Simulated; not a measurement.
**H_S (0) in a 54-atom cell of MgS (F-43m)**

One charge state (0) of a hydrogen on a lattice site in MgS (F-43m), run in a cell of 54 host atoms with 1 S taken out and 1 H put in.

Main program and level: unnamed code; plane-wave PAW DFT, r2SCAN; relaxation and single points of a defect supercell.

## (1) The starting structure

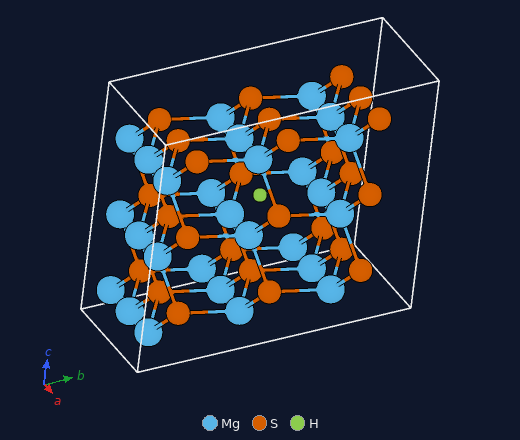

Start, viewed slightly off an axis; magnesium blue, sulfur orange, hydrogen green.

The cell holds 54 atoms: 27 Mg, 26 S and 1 H. Cell: a = 12.014 Å, b = 12.014 Å, c = 12.014 Å, α = 60.0°, β = 60.0°, γ = 60.0°. It derives from MgS (space group F-43m). Nearest the centre at fractional (0.417, 0.417, 0.417): H28 at 0.00 Å, Mg29 at 2.45 Å, Mg45 at 2.45 Å, Mg33 at 2.45 Å, Mg27 at 2.45 Å, S16 at 4.00 Å, S24 at 4.00 Å, S12 at 4.00 Å.

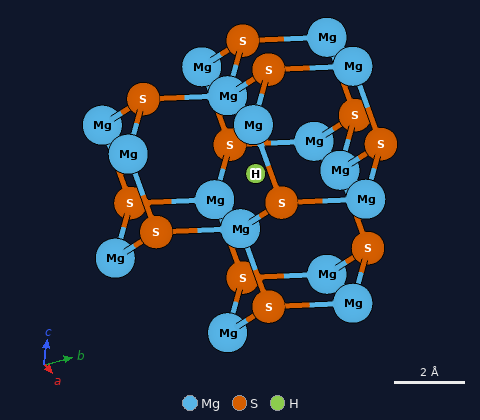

The atoms within 5 Å of the centre.

Structure file:

```xyz
54
Lattice="0.0000 8.4952 8.4952 8.4952 0.0000 8.4952 8.4952 8.4952 0.0000" Properties=species:S:1:pos:R:3 pbc="T T T"
Mg    0.0000    0.0000    0.0000
S     1.4159    1.4159    1.4159
Mg    2.8317    2.8317    0.0000
S     4.2476    4.2476    1.4159
Mg    5.6634    5.6634    0.0000
S     7.0793    7.0793    1.4159
Mg    2.8317    0.0000    2.8317
S     4.2476    1.4159    4.2476
Mg    5.6634    2.8317    2.8317
S     7.0793    4.2476    4.2476
Mg    8.4952    5.6634    2.8317
S     9.9110    7.0793    4.2476
Mg    5.6634    0.0000    5.6634
S     7.0793    1.4159    7.0793
Mg    8.4952    2.8317    5.6634
S     9.9110    4.2476    7.0793
Mg   11.3269    5.6634    5.6634
S    12.7427    7.0793    7.0793
Mg    0.0000    2.8317    2.8317
S     1.4159    4.2476    4.2476
Mg    2.8317    5.6634    2.8317
S     4.2476    7.0793    4.2476
Mg    5.6634    8.4952    2.8317
S     7.0793    9.9110    4.2476
Mg    2.8317    2.8317    5.6634
S     4.2476    4.2476    7.0793
Mg    5.6634    5.6634    5.6634
H     7.0793    7.0793    7.0793
Mg    8.4952    8.4952    5.6634
S     9.9110    9.9110    7.0793
Mg    5.6634    2.8317    8.4952
S     7.0793    4.2476    9.9110
Mg    8.4952    5.6634    8.4952
S     9.9110    7.0793    9.9110
Mg   11.3269    8.4952    8.4952
S    12.7427    9.9110    9.9110
Mg    0.0000    5.6634    5.6634
S     1.4159    7.0793    7.0793
Mg    2.8317    8.4952    5.6634
S     4.2476    9.9110    7.0793
Mg    5.6634   11.3269    5.6634
S     7.0793   12.7427    7.0793
Mg    2.8317    5.6634    8.4952
S     4.2476    7.0793    9.9110
Mg    5.6634    8.4952    8.4952
S     7.0793    9.9110    9.9110
Mg    8.4952   11.3269    8.4952
S     9.9110   12.7427    9.9110
Mg    5.6634    5.6634   11.3269
S     7.0793    7.0793   12.7427
Mg    8.4952    8.4952   11.3269
S     9.9110    9.9110   12.7427
Mg   11.3269   11.3269   11.3269
S    12.7427   12.7427   12.7427
```

Known beforehand: the electronic dielectric constant, 4.14, and the static one, 6.73, computed on the host (DFPT, PBEsol, on the r2SCAN cell), and a cell off the functional's own equilibrium shifts the ionic part.

The cell's shortest repeat is 12.0 Å.

The run is spin-polarised, with the moment locked to 1 μB.

## (2) Relaxation, r2SCAN

Each atom starts 0.05 Å or so off its site in a random direction: a symmetric start keeps its symmetry, and would miss off-centre moves and Jahn–Teller distortions. Forces are taken at one point at (¼, ¼, ¼). The electron count is odd, so at least one spin is unpaired; this run locks the moment at 1 μB.

q0_M1.relax/input.yaml

```yaml
crystal:
  lattice:
    - [0.0, 2.83172021, 2.83172021]
    - [2.83172021, 0.0, 2.83172021]
    - [2.83172021, 2.83172021, 0.0]
  atoms:
    - { symbol: Mg, position: [0.0, 0.0, 0.0] }
    - { symbol: S, position: [0.25, 0.25, 0.25] }
  supercell: [3, 3, 3]
  defects: [{ substitution: { at: 27, symbol: H } }]
basis:
  ecutwfc: 500
  xc_grid: 2
hamiltonian:
  xc: r2scan
  pseudopotentials: { kind: paw, paw: { folder: soft_1 } }
kpoints:
  mp_grid: { grid: [1, 1, 1], shift: [0.25, 0.25, 0.25] }
magnetization:
  spin_polarized: true
  initial_magnetization: 1
  spin_locking: { lock_magnetization: hard }
scf:
  occupations: { method: fixed }
  max_iter: 60
output:
  forces: true
  charged_corrections: { epsilon: 4.14, static_epsilon: 6.73 }
relax:
  f_tol: 0.02
  max_steps: 80
  random_displacement: { amplitude: 0.05, seed: 2353 }
checkpoint:
  write: "../q0_M1.relax.run"
  compress: false
  write_wavefunctions: true
  write_every: 100000
```

Command:

```bash
$ dft run input.yaml --threads 4 --pin off --max-ram 15073MiB --backend cpu --events-out ev --progress --plain --runs-dir out
```

Numbers of over 12 decimals in the logs are rounded to 6 here.

What it wrote:

```text
[... repeated set-up lines and file paths are left out, and long positions are rounded to six places ...]
Warning: This run holds its total moment fixed (magnetization.spin_locking.lock_magnetization: hard) and mixes its density by anderson or broyden (scf.mixing.algorithm, typed or taken by auto). [...]
Engine: dft, aarch64-unknown-linux-gnu
Pseudopotentials: kind: paw
Pseudopotential: Mg, paw, valence charge 10, recommended cutoff 500 eV (meta_gga), soft_1/Mg.paw
Pseudopotential: S, paw, valence charge 6, recommended cutoff 500 eV (meta_gga), soft_1/S.paw
Pseudopotential: H, paw, valence charge 1, recommended cutoff 500 eV (meta_gga), soft_1/H.paw
Functional definition: r2SCAN
  parameter k0 = 0.174
  parameter k1 = 0.065
  parameter a1 = 4.9479
  exchange = r2scan_x(k0 = k0, k1 = k1, a1 = a1)
  correlation = r2scan_c
Crystal: 54 atoms, lattice volume = 1226.153 Å³
Basis set: ecut = 500 eV, 30923 PW (Γ), exchange–correlation on 180×180×180 points (8 copies of the dense FFT grid, shifted against one another)
Bands: 268, of which v1, the nominal top of the filled ones, is band 214 counted from 1 (213 counted from 0)
Symmetry: 1 space group operations
k-points: 1
Non-local potential: Mg, projectors of the file, l = 0: 3, l = 1: 2, l = 2: 1
Non-local potential: S, projectors of the file, l = 0: 2, l = 1: 2, l = 2: 1
Non-local potential: H, projectors of the file, l = 0: 2, l = 1: 1
PAW form: soft (Blöchl's): semilocal exchange-correlation on the pseudo side does not see the compensation charge
PAW frozen core: Mg, regenerated for the run's functional (the file was generated under x = pbe(κ = 0.804, μ = 0.219515), c = pbe(β = 0.066725))
PAW frozen core: S, regenerated for the run's functional (the file was generated under x = pbe(κ = 0.804, μ = 0.219515), c = pbe(β = 0.066725))
PAW one-centre angular grid: Mg, 302 points (default); XC on 224 Gauss nodes
PAW one-centre angular grid: S, 302 points (default); XC on 160 Gauss nodes
PAW one-centre angular grid: H, 302 points (default); XC on 160 Gauss nodes
Initial density: superposition of atomic densities (chi_scale 0.1, normalization cell, long waves kept (reshape's long-wave potential 0.18 eV rms))
Starting moments: Σ|m| = 1 μB on 54 of 54 sites
Initial wavefunctions: pseudopotential atomic-orbital guess
Functional: x = r2scan, c = r2scan; τ floored in thin density (d = 2e-4 eV/Å³)
SCF iter   1: F=—  HF=-75659.455524 eV  |F-HF|=—  |Δ(HF+E_count)|=         —  Δρ=2.12e-2 (↑1.92e-2 ↓2.12e-2)  dr2=1.78e1  dr2_τ=9.81e-2  dr2_m=2.50e-2  M=1.000 μB ∫|m|=1.001 μB  β_m=1.20  ethr=3.10e-3  ⟨swp⟩=5.0  Hψ=1554  notcnv=0  defer=98
preconditioner: auto → Resta (q_TF=auto, 2.288 Å⁻¹)  ε∞=3.7  [insulator: Δε(μ)=0.329 eV  Ē_g=8.186 eV  n_scr=258 (ndim 8)  ℏωp=13.4 eV  f_vac=0.000  ε∞_Penn≈3.7]
spin=Collinear: Resta preconditioning applied to the charge; magnetization (m = ρ↑ − ρ↓) channel mixes plain (no charge-response kernel on spin).
SCF iter   2: F=—  HF=-75659.815796 eV  |F-HF|=—  |Δ(HF+E_count)|=   3.60e-1  Δρ=1.44e-2 (↑1.44e-2 ↓1.40e-2)  dr2=9.54e0  dr2_τ=3.13e-2  dr2_m=3.70e-3  M=1.000 μB ∫|m|=1.069 μB  β_m=1.20  ethr=3.10e-3  ⟨swp⟩=2.5  Hψ=766  notcnv=0  defer=102  κ⁻¹=1.0e0(r=1)
SCF iter   3: F=—  HF=-75661.266349 eV  |F-HF|=—  |Δ(HF+E_count)|=    1.45e0  Δρ=4.14e-3 (↑4.00e-3 ↓4.14e-3)  dr2=8.43e-1  dr2_τ=1.16e-2  dr2_m=1.35e-2  M=1.000 μB ∫|m|=1.222 μB  β_m=1.20  ethr=2.24e-3  ⟨swp⟩=3.5  Hψ=1327  notcnv=0  defer=102  κ⁻¹=3.8e-2(r=2)
SCF iter   4: F=—  HF=-75661.720047 eV  |F-HF|=—  |Δ(HF+E_count)|=   4.54e-1  Δρ=2.87e-3 (↑2.38e-3 ↓2.87e-3)  dr2=2.45e-1  dr2_τ=1.65e-3  dr2_m=2.31e-3  M=1.000 μB ∫|m|=1.134 μB  β_m=1.20  ethr=1.97e-4  ⟨swp⟩=3.0  Hψ=679  notcnv=0  defer=105  κ⁻¹=1.3e-2(r=3)
SCF iter   5: F=—  HF=-75661.752660 eV  |F-HF|=—  |Δ(HF+E_count)|=   3.26e-2  Δρ=1.34e-3 (↑1.34e-3 ↓1.09e-3)  dr2=7.02e-2  dr2_τ=3.31e-4  dr2_m=1.08e-3  M=1.000 μB ∫|m|=1.104 μB  β_m=1.20  ethr=5.74e-5  ⟨swp⟩=3.0  Hψ=833  notcnv=0  defer=105  κ⁻¹=4.7e-3(r=4)
SCF iter   6: F=—  HF=-75661.774206 eV  |F-HF|=—  |Δ(HF+E_count)|=   2.15e-2  Δρ=5.02e-4 (↑5.02e-4 ↓4.32e-4)  dr2=1.56e-2  dr2_τ=6.13e-5  dr2_m=2.03e-4  M=1.000 μB ∫|m|=1.101 μB  β_m=1.20  ethr=1.64e-5  ⟨swp⟩=3.0  Hψ=841  notcnv=0  defer=105  κ⁻¹=7.8e-4(r=5)
SCF iter   7: F=—  HF=-75661.778182 eV  |F-HF|=—  |Δ(HF+E_count)|=   3.98e-3  Δρ=3.60e-4 (↑3.60e-4 ↓3.35e-4)  dr2=1.03e-2  dr2_τ=3.35e-5  dr2_m=1.90e-5  M=1.000 μB ∫|m|=1.105 μB  β_m=1.20  ethr=3.66e-6  ⟨swp⟩=3.0  Hψ=606  notcnv=0  defer=105  κ⁻¹=1.0e-4(r=6)
SCF iter   8: F=—  HF=-75661.780334 eV  |F-HF|=—  |Δ(HF+E_count)|=   2.15e-3  Δρ=1.57e-4 (↑1.46e-4 ↓1.57e-4)  dr2=2.97e-3  dr2_τ=3.51e-6  dr2_m=1.90e-5  M=1.000 μB ∫|m|=1.109 μB  β_m=1.20  ethr=2.41e-6  ⟨swp⟩=3.0  Hψ=847  notcnv=0  defer=105  κ⁻¹=2.5e-5(r=7)
SCF iter   9: F=—  HF=-75661.781165 eV  |F-HF|=—  |Δ(HF+E_count)|=   8.31e-4  Δρ=9.22e-5 (↑7.88e-5 ↓9.22e-5)  dr2=8.94e-4  dr2_τ=1.53e-6  dr2_m=5.48e-6  M=1.000 μB ∫|m|=1.106 μB  β_m=1.20  ethr=6.96e-7  ⟨swp⟩=2.5  Hψ=771  notcnv=0  defer=105  κ⁻¹=1.5e-5(r=8)
SCF iter  10: F=—  HF=-75661.781310 eV  |F-HF|=—  |Δ(HF+E_count)|=   1.45e-4  Δρ=3.49e-5 (↑3.27e-5 ↓3.49e-5)  dr2=9.01e-5  dr2_τ=3.02e-7  dr2_m=4.42e-6  M=1.000 μB ∫|m|=1.104 μB  β_m=1.20  ethr=2.09e-7  ⟨swp⟩=3.0  Hψ=848  notcnv=0  defer=105  κ⁻¹=5.8e-6(r=8)
SCF iter  11: F=—  HF=-75661.781358 eV  |F-HF|=—  |Δ(HF+E_count)|=   4.77e-5  Δρ=2.47e-5 (↑2.47e-5 ↓2.09e-5)  dr2=5.22e-5  dr2_τ=7.91e-8  dr2_m=9.25e-7  M=1.000 μB ∫|m|=1.105 μB  β_m=1.20  ethr=2.11e-8  ⟨swp⟩=3.5  Hψ=856  notcnv=0  defer=105  κ⁻¹=2.9e-5(r=8)
SCF iter  12: F=—  HF=-75661.781363 eV  |F-HF|=—  |Δ(HF+E_count)|=   4.77e-6  Δρ=2.01e-5 (↑2.01e-5 ↓1.52e-5)  dr2=2.33e-5  dr2_τ=6.70e-8  dr2_m=5.76e-7  M=1.000 μB ∫|m|=1.105 μB  β_m=1.20  ethr=1.22e-8  ⟨swp⟩=4.0  Hψ=1033  notcnv=0  defer=105  κ⁻¹=3.0e-5(r=8)
SCF iter  13: F=—  HF=-75661.781368 eV  |F-HF|=—  |Δ(HF+E_count)|=   4.93e-6  Δρ=1.45e-5 (↑1.45e-5 ↓1.33e-5)  dr2=1.12e-5  dr2_τ=5.23e-8  dr2_m=2.03e-7  M=1.000 μB ∫|m|=1.105 μB  β_m=1.20  ethr=5.46e-9  ⟨swp⟩=3.0  Hψ=853  notcnv=0  defer=105  κ⁻¹=3.7e-5(r=8)
SCF iter  14: F=—  HF=-75661.781370 eV  |F-HF|=—  |Δ(HF+E_count)|=   2.33e-6  Δρ=6.82e-6 (↑6.82e-6 ↓6.81e-6)  dr2=2.11e-6  dr2_τ=1.17e-8  dr2_m=1.34e-7  M=1.000 μB ∫|m|=1.105 μB  β_m=1.20  ethr=2.34e-9  ⟨swp⟩=5.0  Hψ=1557  notcnv=0  κ⁻¹=9.8e-5(r=8)
SCF iter  15: F=-75661.781369 eV  HF=-75661.781369 eV  |F-HF|=4.02e-7  |Δ(HF+E_count)|=   5.44e-7  Δρ=3.45e-6 (↑3.45e-6 ↓3.12e-6)  dr2=9.12e-7  dr2_τ=1.95e-9  dr2_m=3.71e-8  M=1.000 μB ∫|m|=1.105 μB  ethr=4.95e-10  ⟨swp⟩=3.5  Hψ=1131  notcnv=0
[...]
relax step  11: F+E_penalty+E_count = -75662.99682393 eV  Δ(F+E_penalty+E_count) = -2.670e-3 eV  max|allowed force component| = 1.215e-2 eV/Å  Δτ_max = 0.0352 Å  (10 SCF iters, accepted)
SCF iter   1: F=—  HF=-75662.992357 eV  |F-HF|=—  |Δ(HF+E_count)|=         —  Δρ=3.36e-4 (↑3.36e-4 ↓3.29e-4)  dr2=3.06e-3  dr2_τ=1.92e-3  dr2_m=3.30e-5  M=1.000 μB ∫|m|=1.092 μB  β_m=1.20  ethr=7.16e-6  ⟨swp⟩=6.0  Hψ=1384  notcnv=0  defer=105
SCF iter   2: F=—  HF=-75662.996164 eV  |F-HF|=—  |Δ(HF+E_count)|=   3.81e-3  Δρ=2.50e-4 (↑2.50e-4 ↓2.47e-4)  dr2=1.82e-3  dr2_τ=2.19e-5  dr2_m=1.39e-6  M=1.000 μB ∫|m|=1.091 μB  β_m=1.20  ethr=7.18e-7  ⟨swp⟩=2.5  Hψ=1003  notcnv=0  defer=105  κ⁻¹=1.0e0(r=1)
SCF iter   3: F=—  HF=-75662.996497 eV  |F-HF|=—  |Δ(HF+E_count)|=   3.33e-4  Δρ=1.18e-4 (↑1.14e-4 ↓1.18e-4)  dr2=4.53e-4  dr2_τ=4.68e-6  dr2_m=1.05e-6  M=1.000 μB ∫|m|=1.091 μB  β_m=1.20  ethr=4.25e-7  ⟨swp⟩=2.0  Hψ=870  notcnv=0  defer=102  κ⁻¹=2.1e-1(r=2)
SCF iter   4: F=—  HF=-75662.996674 eV  |F-HF|=—  |Δ(HF+E_count)|=   1.78e-4  Δρ=2.61e-5 (↑2.06e-5 ↓2.61e-5)  dr2=3.78e-5  dr2_τ=1.32e-7  dr2_m=4.10e-7  M=1.000 μB ∫|m|=1.091 μB  β_m=1.20  ethr=1.06e-7  ⟨swp⟩=2.0  Hψ=868  notcnv=0  defer=97  κ⁻¹=6.1e-3(r=3)
SCF iter   5: F=—  HF=-75662.997214 eV  |F-HF|=—  |Δ(HF+E_count)|=   5.40e-4  Δρ=1.54e-5 (↑1.54e-5 ↓1.21e-5)  dr2=9.42e-6  dr2_τ=5.46e-8  dr2_m=1.87e-7  M=1.000 μB ∫|m|=1.091 μB  β_m=1.20  ethr=8.85e-9  ⟨swp⟩=2.5  Hψ=732  notcnv=0  defer=95  κ⁻¹=2.1e-3(r=4)
SCF iter   6: F=—  HF=-75662.997217 eV  |F-HF|=—  |Δ(HF+E_count)|=   2.11e-6  Δρ=7.21e-6 (↑5.74e-6 ↓7.21e-6)  dr2=1.94e-6  dr2_τ=1.23e-8  dr2_m=5.37e-8  M=1.000 μB ∫|m|=1.091 μB  β_m=1.20  ethr=2.21e-9  ⟨swp⟩=2.5  Hψ=708  notcnv=0  defer=95  κ⁻¹=6.9e-4(r=5)
SCF iter   7: F=—  HF=-75662.997218 eV  |F-HF|=—  |Δ(HF+E_count)|=   1.31e-6  Δρ=2.85e-6 (↑2.85e-6 ↓2.73e-6)  dr2=3.96e-7  dr2_τ=1.98e-9  dr2_m=2.70e-9  M=1.000 μB ∫|m|=1.091 μB  β_m=1.20  ethr=4.54e-10  ⟨swp⟩=2.5  Hψ=815  notcnv=0  defer=95  κ⁻¹=6.4e-5(r=6)
SCF iter   8: F=—  HF=-75662.997218 eV  |F-HF|=—  |Δ(HF+E_count)|=   2.96e-7  Δρ=1.54e-6 (↑1.54e-6 ↓1.41e-6)  dr2=8.48e-8  dr2_τ=4.57e-10  dr2_m=1.23e-9  M=1.000 μB ∫|m|=1.091 μB  β_m=1.20  ethr=2.34e-11  ⟨swp⟩=4.5  Hψ=1558  notcnv=0  κ⁻¹=2.1e-5(r=7)
SCF iter   9: F=-75662.997218 eV  HF=-75662.997218 eV  |F-HF|=9.08e-9  |Δ(HF+E_count)|=   8.18e-8  Δρ=7.01e-7 (↑6.23e-7 ↓7.01e-7)  dr2=1.27e-8  dr2_τ=8.71e-11  dr2_m=1.68e-10  M=1.000 μB ∫|m|=1.091 μB  ethr=1.98e-11  ⟨swp⟩=4.0  Hψ=1479  notcnv=0
SCF 12 converged in 9 iterations: F = -75662.997218 eV  dr2 = 1.27e-8
relax step  12: F+E_penalty+E_count = -75662.99721821 eV  Δ(F+E_penalty+E_count) = -3.943e-4 eV  max|allowed force component| = 8.691e-3 eV/Å  Δτ_max = 0.0273 Å  (9 SCF iters, accepted)
NSCF: frozen V_eff on 1 k-points
the band table was solved once a step of the walk had ended and its energy, with any forces and stress, was formed, with the checks that follow a solve (2571 applications of the Hamiltonian). They found nothing against the state; [...]
iter 1 solved again at ethr=3.00e-12 eV; its pass at ethr=3.10e-3 eV (dr2=1.28e-8 eV) is discarded
SCF iter   1: F=—  HF=-75662.997218 eV  |F-HF|=—  |Δ(HF+E_count)|=         —  Δρ=7.01e-7 (↑6.23e-7 ↓7.01e-7)  dr2=1.28e-8  dr2_τ=8.71e-11  dr2_m=1.67e-10  M=1.000 μB ∫|m|=1.091 μB  β_m=1.20  ethr=3.00e-12  ⟨swp⟩=1.0  Hψ=1494  notcnv=0
SCF iter   2: F=-75662.997218 eV  HF=-75662.997218 eV  |F-HF|=6.64e-9  |Δ(HF+E_count)|=   3.81e-9  Δρ=4.93e-7 (↑4.93e-7 ↓4.78e-7)  dr2=7.52e-9  dr2_τ=4.19e-11  dr2_m=8.15e-12  M=1.000 μB ∫|m|=1.091 μB  ethr=2.99e-12  ⟨swp⟩=3.0  Hψ=973  notcnv=0
SCF 13 converged in 2 iterations: F = -75662.997218 eV  dr2 = 7.52e-9
NSCF: frozen V_eff on 1 k-points
the band table was solved once a step of the walk had ended and its energy, with any forces and stress, was formed, with the checks that follow a solve (1783 applications of the Hamiltonian). They found nothing against the state; [...]
SCF converged after 2 iterations
Stability not checked: this state was not tested for a lower state beside it, because the mixer in use, unlike msr1, does not test its closes by its own steps (another_mixer; see scf.mixing.algorithm and scf.lower_state_search)
Magnetization: 1.0000 μB (214.0000 up, 213.0000 down)
Absolute magnetization: 1.0871 μB (∫|ρ↑−ρ↓|, with the PAW one-centre terms)
Spin contamination: 0.0044 ħ² per cell (⟨S²⟩ above its minimum at these occupations)
Per-site moments (μB) at R_I (Å): [(2.5018264205046936e-5, 1.010882), (0.000280595, 1.011481), (0.00221889, 1.011966), [... 51 left out ...]
Free energy (F): -75662.997218 eV
Harris-Foulkes:  -75662.997218 eV  (|F-HF|=6.64e-9)
Internal energy: -75662.997218 eV  (E = F + TS)
E sigma→0 (E₀):  -75662.997218 eV
Fermi energy:    5.295904 (↑ 5.295904, ↓ 2.666108) eV
--- Per-component energies (eV) ---
  E_band       = -10518.789308
  E_kinetic    = 4677.268125
  E_local      = -53673.144653  (includes V_loc(G=0)·N_el)
  E_nonlocal   = 6157.481675
  E_hartree    = 18672.202257
  E_xc         = -2894.206347
  E_vxc        = -3335.952634  (∫ρ·V_xc dr)
  E_paw        = -24277.836308  (= ΣΔE_a)
  E_vpaw       = -1863.144953  (= ΣTr[D̂ρ^β])
  E_aug_tail   = -0.000635  (compensation charges beyond the density's cutoff)
  E_vtau       = 174.299268  (kinetic-family band-sum trace: ∫τ·v_τ [+ j·A + Jᵃ·Aᵃ] dr)
  E_ewald      = -24321.199781
  E_core_change = -3.561552  (= ΣΔE_core)
  E_smearing   = -0.000000  (= −TS)
  E_closure    = 0.000000  (closes the sum)
  Σ components = -75662.997218   (vs F -75662.997218, Δ=0.00e0)
--- Forces (eV/Å), atoms counted from 1 ---
  atom   1  Mg    -0.00027986    -0.00037008     0.00124951
  atom   2  S     -0.00111775    -0.00197060     0.00067081
  [... 9 atoms left out ...]
  atom  12  S      0.00669496     0.00448547     0.00068892
  [... 3 atoms left out ...]
  atom  16  S      0.00427854     0.00063122    -0.00257331
  [... 7 atoms left out ...]
  atom  24  S      0.00201624     0.00893568    -0.00075928
  [... 2 atoms left out ...]
  atom  27  Mg     0.00000135     0.00016108     0.00286665
  atom  28  H     -0.00037237     0.00080458     0.00719128
  atom  29  Mg    -0.00579090    -0.00646268     0.00217322
  atom  30  S     -0.00073381    -0.00290599    -0.00331815
  [... 1 atom left out ...]
  atom  32  S     -0.00536643     0.00445974    -0.00066255
  atom  33  Mg     0.00488686    -0.00630076     0.00000154
  [... 11 atoms left out ...]
  atom  45  Mg    -0.00570540     0.00374250    -0.00117768
  [... 9 atoms left out ...]
  max |Σ_I F_I| component: 1.75e-2 eV/Å
--- Band table (eV) ---
  k-point 0 ↑: bands = ["-74.1108", "-74.1095", "-73.9992", "-73.9854", [... 260 left out ...] "10.9346", "10.9528", "10.9959", "11.0628"]
  k-point 0 ↓: bands = ["-74.0896", "-74.0884", "-73.9985", "-73.9845", [... 260 left out ...] "10.9482", "10.9756", "11.0428", "11.0897"]
--- Relaxed structure (12 steps of the walk, 10 accepted, 0 SCFs on fresh bases) ---
  F+E_penalty+E_count = -75662.99721821 eV   max|allowed force component| = 8.691e-3 eV/Å
  atoms:
    - { symbol: Mg, position: [0.001089, 0.001738, -0.001485] }
    - { symbol: S, position: [0.083963, 0.084735, 0.082810] }
    [... 9 atoms left out ...]
    - { symbol: S, position: [0.079517, 0.419819, 0.749004] }
    [... 3 atoms left out ...]
    - { symbol: S, position: [0.098358, 0.746108, 0.411454] }
    [... 7 atoms left out ...]
    - { symbol: S, position: [0.418999, 0.080272, 0.749048] }
    [... 2 atoms left out ...]
    - { symbol: Mg, position: [0.325223, 0.326091, 0.353371] }
    - { symbol: H, position: [0.351862, 0.352899, 0.477845] }
    - { symbol: Mg, position: [0.328008, 0.328741, 0.655432] }
    - { symbol: S, position: [0.413017, 0.413566, 0.742883] }
    [... 1 atom left out ...]
    - { symbol: S, position: [0.420102, 0.752479, 0.078360] }
    - { symbol: Mg, position: [0.354811, 0.660914, 0.327184] }
    [... 11 atoms left out ...]
    - { symbol: Mg, position: [0.660253, 0.355777, 0.327054] }
    [... 9 atoms left out ...]
```

Run time: 11 min. Hardware: 4 threads of Arm Neoverse V2, shared host; peak memory 4.9 GiB.

(Part 1 of 2 ends here.)

[Logs are printed without paths, hosts, clocks, repeated set-up lines and the standing remarks that a program may print on its own settings, such as how far it seeks lower states.]

[Hosts, paths, dates, database ids (printed as entryN), source tags and the programs' standing remarks are cut or masked in the printed files.]

[A defect's name tells the site on which it was built; relaxed atoms can leave that site.]

[For some hosts the program warned that the k-mesh of the response run may be too coarse for force constants and the static dielectric constant; such warnings are not shown here.]
